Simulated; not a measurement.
# Energy along a hop: V_Mg in MgF₂

A Mg vacancy in MgF₂ (P4₂/mnm), in a supercell of 72 atoms with charge −2. A path for a Mg atom between two relaxed sites was found by the nudged elastic band method with five images, the highest of which climbs to the saddle (PBEsol). Points are images; the line only guides the eye.

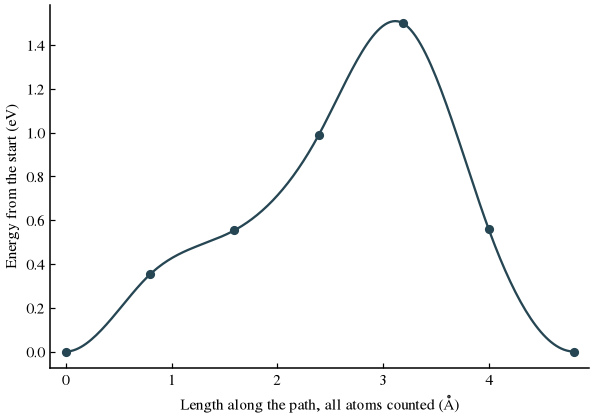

The barrier is 1.50 eV, the same both ways to within 0.01 eV. At the highest image the moving Mg atom is 1.75 Å from its nearest neighbour, an F atom, against 1.89 Å at the start. With an assumed attempt frequency of 10¹³ per second, that means practically no hops at 400 K. Charged cells stand in a uniform background.

Values given without a source come from calculations.

The run (nudged elastic band, PBEsol, Mg23F48, 71 atoms, charge -2, k-mesh 1×1×1, cutoff 420 eV) took 14 min on 4 threads of Arm Neoverse V1, shared host.
